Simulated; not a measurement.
**H2Cl (doublet): inputs that go wrong at distance H1–H2 along a hydrogen transfer = 0.912 Å**

2 inputs are run for H2Cl (doublet) as typed; the log has to tell whether the result can be used and what must change.

The runs use an electronic-structure code, Gaussian basis; the settings change from run to run.

6 further runs of the same task are left out: 1 for a mislabelled method, 3 that didn't finish, 2 set aside as unsound or not needed.

## 1. The system

The geometry derives from fragments relaxed apart (PBE0/def2-TZVP) and kept rigid, so it is no stationary point. A hydrogen atom is moved between rigid fragments.

3 atoms, charge 0, spin multiplicity 2.

Atoms are counted from 1 here; the program's logs count them from 0.

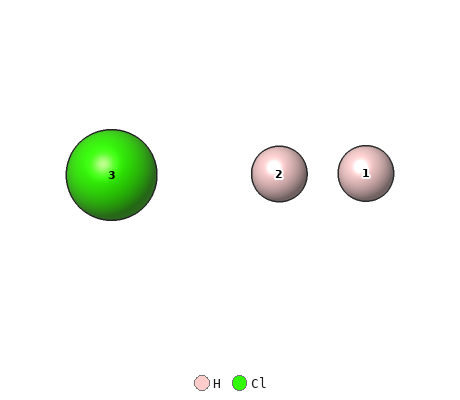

The geometry (hydrogen pink, chlorine green); atoms are numbered from 1 in the order of the file.

Geometry (Å):

```xyz
3
charge 0, multiplicity 2
H     0.0000    0.0000   -1.1967
H     0.0000    0.0000   -0.2847
Cl    0.0000    0.0000    1.4813
```

## 2. Input 1

Input file in.yaml:

```yaml
crystal:
  periodic: [false, false, false]
  atoms:
    - {symbol: H, position_ang: [0.000000, 0.000000, -2.261342]}
    - {symbol: H, position_ang: [0.000000, 0.000000, -0.537935]}
    - {symbol: Cl, position_ang: [0.000000, 0.000000, 2.799275]}
basis:
  gaussian: {orbitals: def2-SVP}
magnetization: {spin_polarized: false, initial_magnetization: 1}
correlation: {active_space: {window: {electrons: 7, orbitals: 5}, fixed_orbitals: true}}
```

The run is started by

```console
$ dft run in.yaml --threads 1 --pin off --events-out ev --progress --plain --max-ram 2393MiB
```

What it wrote:

```text
Functional definition: HF
  name "HF"
  cite "Fock, Z. Phys. 61, 126 (1930) doi:10.1007/BF01340294"
  parent pbe
  exchange = exact_x
  correlation = 0
264 factors; integrals over basis functions are off by at most 1.2e-3 eV
mean field evaluation 1: about -12518.1929 eV, gradient 1.9e1 eV
mean field evaluation 2: about -12518.1974 eV, gradient 1.9e1 eV
mean field evaluation 4: about -12523.7079 eV, gradient 1.4e1 eV
mean field evaluation 8: about -12524.7984 eV, gradient 3.2e-1 eV
mean field evaluation 16: about -12524.8015 eV, gradient 2.1e-6 eV
mean field evaluation 32: about -12524.8251 eV, gradient 6.6e-4 eV
mean field evaluation 64: about -12524.8251 eV, gradient 2.1e-2 eV
mean field evaluation 96: about -12524.8251 eV, gradient 2.0e-2 eV
mean field -12524.82510109 eV, -460.2788328338 hartree, gradient 2.5e-8 eV, S^2 0.750000; 8 other end points of the search recorded, 0 dependent functions left out
reference -12524.82510109 eV, -460.2788328338 hartree; 10, 9 occupied and 18, 19 virtual orbitals, 264 factors
state -12526.20544814 eV, -460.3295596520 hartree
Total energy: -12526.20544814 eV, -460.3295596520 hartree
```

Run time: 0.24 s. Hardware: 1 thread of Intel Xeon 6975P-C, shared host.

Diagnosis: The run converged, which proves nothing about the input. The coordinates are scaled by the bohr-ångström factor. The shortest distance is 1.72 Å, against 0.91 Å in the geometry of step 1. Its energy belongs to another geometry. Fix: restore the coordinates in ångström.

## 3. Input 2

Input file in.yaml:

```yaml
crystal:
  periodic: [false, false, false]
  atoms:
    - {symbol: H, position_ang: [0.000000, 0.000000, -1.196667]}
    - {symbol: H, position_ang: [0.000000, 0.000000, -0.284667]}
    - {symbol: Cl, position_ang: [0.000000, 0.000000, 1.481333]}
basis:
  gaussian: {orbitals: 6-31G}
magnetization: {spin_polarized: false, initial_magnetization: 1}
hamiltonian: {xc: pbe}
correlation: {method: sc_nevpt2, electrons: outside_noble_gas, active_space: {window: {electrons: 3, orbitals: 3}}}
```

Same command.

What it wrote:

```text
Error: invalid value for `correlation.active_space`: it starts from restricted Hartree–Fock orbitals; set hamiltonian.xc: hf without magnetization.spin_polarized
```

Run time: 0.03 s. Hardware: 1 thread of Intel Xeon 6975P-C, shared host.

What is wrong: The run was refused. An active space is asked on a functional's orbitals. Fix: start from Hartree-Fock.

## 4. Summary

```csv
input,level,ended,cause,time
1,"CASCI(7,5)/def2-SVP",converged,the coordinates are scaled by the bohr-ångström factor,0.24 s
2,"NEVPT2(3,3)/6-31G",refused,an active space is asked on a functional's orbitals,0.03 s
```

1 converged, 1 refused. The input that converges on a wrong geometry or spin is the dangerous one: no error points at it, so geometry and ⟨S²⟩ have to be checked.
